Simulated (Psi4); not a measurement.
# HSE06/cc-pVTZ run of NClO (nitrosyl chloride)

Aim: the vertical ionisation energy of NClO (nitrosyl chloride) at HSE06/cc-pVTZ, from 2 runs. 

Program for the calculation: Psi4 1.11.

8 further runs of the same task are left out: 8 that didn't finish.

**The experiment to reproduce.**

From NIST CCCBDB, for the gas: dipole moment 1.9 D.

How close the calculation comes is told below.

## Step 1: The system as given

The species is NClO (3 atoms), meant as a singlet with charge 0. As SMILES, `O=NCl`. The coordinates come from a PBE0-D4/def2-TZVP relaxation.

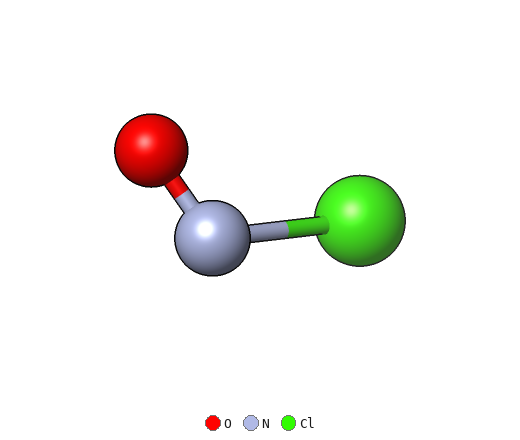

Viewed from a chosen angle; oxygen red, nitrogen light blue, chlorine green.

## Step 2: A single-point energy at HSE06/cc-pVTZ

input.in reads:

```
memory 2200 MB

molecule {
  O
  N 1 r2
  Cl 2 r3 1 a3

  r2 = 1.126583
  r3 = 1.943838
  a3 = 113.93011
  symmetry c1
}

set {
  basis                cc-pVTZ
  puream               true
  e_convergence        1e-09
  d_convergence        1e-08
  scf_type             pk
  dft_radial_points    99
  dft_spherical_points 590
}

e_tot = energy("hse06")
print_variables()
```

Run with:

```bash
psi4 -i input.in -o input.out -n 1
```

input.out:

```text
[...]
  Running in c1 symmetry.
[...]
  Nuclear repulsion =   86.249460500242350
[...]
  Multiplicity = 1
[...]
  Nalpha       = 16
  Nbeta        = 16
[...]
    Number of basis functions: 94
[...]
   @RKS iter   1:  -589.85979442622295   -2.79130e-01   3.57508e-03 ADIIS/DIIS
[...]
   @RKS iter  12:  -589.89979513503681   -1.59162e-12   2.37231e-09 DIIS
[...]
    Orbital Energies [Eh]
    ---------------------
    Doubly Occupied:
       1A   -101.719066     2A    -19.367720     3A    -14.601629
       4A     -9.515090     5A     -7.247443     6A     -7.241225
       7A     -7.239495     8A     -1.329986     9A     -0.841033
      10A     -0.710766    11A     -0.574000    12A     -0.569801
      13A     -0.546298    14A     -0.321895    15A     -0.315229
      16A     -0.300117
[...]
  @RKS Final Energy:  -589.89979513503681
   => Energetics <=
    Nuclear Repulsion Energy =             86.2494605002423498
    One-Electron Energy =                -983.6376382753677490
    Two-Electron Energy =                 340.7507790450086986
    DFT Exchange-Correlation Energy =     -33.2623964049199543
    Empirical Dispersion Energy =           0.0000000000000000
    VV10 Nonlocal Energy =                  0.0000000000000000
    Total Energy =                       -589.8997951350366975
[...]
 Multipole Moments:
 ------------------------------------------------------------------------------------
     Multipole            Electronic (a.u.)      Nuclear  (a.u.)        Total (a.u.)
 ------------------------------------------------------------------------------------
 L = 1.  Multiply by 2.5417464519 to convert [e a0] to [Debye]
 Dipole X            :          0.1847465           -0.7528396           -0.5680931
 Dipole Y            :         -0.1640906            0.5928822            0.4287916
 Dipole Z            :         -0.0000000            0.0000000           -0.0000000
 Magnitude           :                                                    0.7117528
[...]
```

Wall time 49 s (1 thread of Intel Xeon at 2.50GHz (Skylake/Cascade Lake), shared host); peak memory 1 GiB.

## Step 3: The doublet cation at the same level

clno.xyz reads:

```xyz
3
ClNO
O      1.000080    -0.338330     0.513880
N      0.052050    -0.599550    -0.035840
Cl    -1.052130     0.937900    -0.478040
```

job.py reads:

```python
import psi4

psi4.set_memory('2200 MB')
psi4.set_num_threads(1)
psi4.core.set_output_file('psi4.out', False)

with open('clno.xyz') as f:
    atoms = ''.join(f.readlines()[2:])
m = psi4.geometry('1 2\n' + atoms + 'symmetry c1\nno_reorient\nno_com')

options = {'basis': 'cc-pVTZ', 'reference': 'uks', 'puream': True, 'e_convergence': 1e-09, 'd_convergence': 1e-08, 'scf_type': 'pk', 'dft_radial_points': 99, 'dft_spherical_points': 590, 'maxiter': 100}
psi4.set_options(options)

energy_value, wavefunction = psi4.energy('hse06', molecule=m, return_wfn=True)
psi4.oeprop(wavefunction, 'QUADRUPOLE', 'LOWDIN_CHARGES', 'DIPOLE')
print(f'total energy {energy_value:.8f} hartree = {energy_value * 27.211386:.5f} eV')
```

Run with:

```bash
python job.py
```

psi4.out:

```text
[...]
  Running in c1 symmetry.
[...]
  Nuclear repulsion =   86.249462462367376
[...]
  Multiplicity = 2
[...]
  Nalpha       = 16
  Nbeta        = 15
[...]
    Number of basis functions: 94
[...]
   @UKS iter   1:  -589.44961204650792    1.31053e-01   2.90036e-03 DIIS/ADIIS
[...]
   @UKS iter  20:  -589.48539649879319    4.66116e-12   6.27821e-09 DIIS
[...]
   @S^2 Observed:                7.745040776E-01
[...]
    Orbital Energies [Eh]
    ---------------------
    Alpha Occupied:
       1A   -102.076945     2A    -19.711913     3A    -14.936622
       4A     -9.867254     5A     -7.610994     6A     -7.589176
       7A     -7.589018     8A     -1.649483     9A     -1.176025
      10A     -1.026586    11A     -0.897752    12A     -0.874678
      13A     -0.866405    14A     -0.650210    15A     -0.629645
      16A     -0.626456
    Alpha Virtual:
      17A     -0.452195    18A     -0.403610    19A     -0.053362
      20A      0.055705    21A      0.076758    22A      0.097804
      23A      0.103402    24A      0.120687    25A      0.133646
[...]
  @UKS Final Energy:  -589.48539649879319
   => Energetics <=
    Nuclear Repulsion Energy =             86.2494624623673758
    One-Electron Energy =                -973.2062395518782978
    Two-Electron Energy =                 330.4203377020038488
    DFT Exchange-Correlation Energy =     -32.9489571112860844
    Empirical Dispersion Energy =           0.0000000000000000
    VV10 Nonlocal Energy =                  0.0000000000000000
    Total Energy =                       -589.4853964987931931
[...]
 Multipole Moments:
 ------------------------------------------------------------------------------------
     Multipole            Electronic (a.u.)      Nuclear  (a.u.)        Total (a.u.)
 ------------------------------------------------------------------------------------
 L = 1.  Multiply by 2.5417464519 to convert [e a0] to [Debye]
 Dipole X            :         17.7795424          -17.9924982           -0.2129557
 Dipole Y            :        -16.8929220           17.0846549            0.1917328
 Dipole Z            :          7.9659998           -8.0625543           -0.0965545
 Magnitude           :                                                    0.3023812
 L = 2.  Multiply by 1.3450342976 to convert [e a0^2] to [Debye ang]
 Quadrupole XX       :       -108.0543418           95.8433183          -12.2110235
 Quadrupole XY       :         67.7269650          -70.3527588           -2.6257938
[...]
```

On the terminal:

```text
total energy -589.48539650 hartree = -16040.71467 eV
```

It took 82 s on 1 thread of Intel Xeon at 2.50GHz (Skylake/Cascade Lake), shared host; peak memory 1 GiB.

## Step 4: What came out

At HSE06/cc-pVTZ:

| quantity | value |
| --- | --- |
| singlet NClO: total energy | -589.89980 Eh |
| singlet NClO: dipole moment | 1.81 D |
| singlet NClO: HOMO energy | -8.17 eV |
| singlet NClO: LUMO energy | -3.98 eV |
| singlet NClO: HOMO–LUMO gap | 4.18 eV |
| doublet cation: total energy | -589.48540 Eh |
| doublet cation: HOMO energy (highest over α and β) | -16.62 eV |
| doublet cation: LUMO energy (lowest over α and β) | -14.36 eV |
| doublet cation: ⟨S²⟩ | 0.775 |
| vertical ionisation energy (to the doublet cation) | 11.276 eV |

The vertical ionisation energy comes to 11.28 eV (260 kcal/mol). The negative HOMO energy of the first species, 8.17 eV, lies 3.11 eV below that difference. At HSE06/cc-pVTZ: The measured dipole moment is 1.90 D (NIST CCCBDB); the computed value is 0.09 D (5 %) too low.
